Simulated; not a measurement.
# Quasi-harmonic free energies of AlP

AlP (space group F4̄3m, No. 216). Phonons at six volumes (PBE+D3(BJ), Quantum ESPRESSO) give the vibrational free energy that is added to the static energy. Triangles mark the minima; the curves are shifted so that they don't overlap.

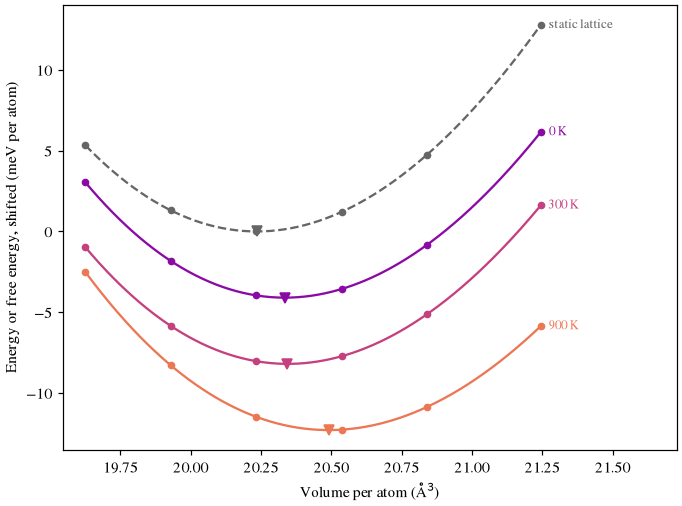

Zero-point vibrations alone move the best volume from 20.23 to 20.34 Å³ per atom, by 0.50 %. At 900 K the minimum lies at 20.49 Å³, 0.8 % above that at 0 K. Where phonons soften on expansion, a larger volume gains entropy, and with temperature that outweighs the elastic cost.

Values given without a source come from calculations.

Wall times in the study that this comes from, which may hold more runs than are used here (PBE+D3(BJ), AlP, cutoff 40 Ry), on shared hosts:

| program | run | atoms | k-mesh | supercell | hardware | runs | wall time |
| --- | --- | --- | --- | --- | --- | --- | --- |
| Quantum ESPRESSO's pw.x | SCF | 2 | 6×6×6 | – | 4 MPI ranks of Arm Neoverse V2 | 1 | 1.6 s |
| Quantum ESPRESSO's pw.x | cell relaxation | 2 | 8×8×8 | – | 4 MPI ranks of Arm Neoverse V2 | 1 | 6 s |
| Quantum ESPRESSO's pw.x | SCF | 2 | 8×8×8 | – | 4 MPI ranks of Arm Neoverse V2 | 6 | 2.3 to 2.5 s each |
| Quantum ESPRESSO's ph.x | phonons by linear response | 2 | 8×8×8 | – | 4 MPI ranks of Arm Neoverse V2 | 6 | 24 to 25 s each |
| Quantum ESPRESSO's pw.x | SCF | 54 in the unit cell | 2×2×2 | 3×3×3 | 2 MPI ranks of Arm Neoverse V2 | 7 | 14 to 17 min each |
| Quantum ESPRESSO's d3hess.x | Hessian of the dispersion term | 2 | 8×8×8 | – | 1 thread of Arm Neoverse V2 | 4 | 1.5 to 1.6 s each |

Each time is that of one step. Some steps read the files of earlier runs, which need not all be listed here.

[This study's Quantum ESPRESSO runs used version 7.5.]
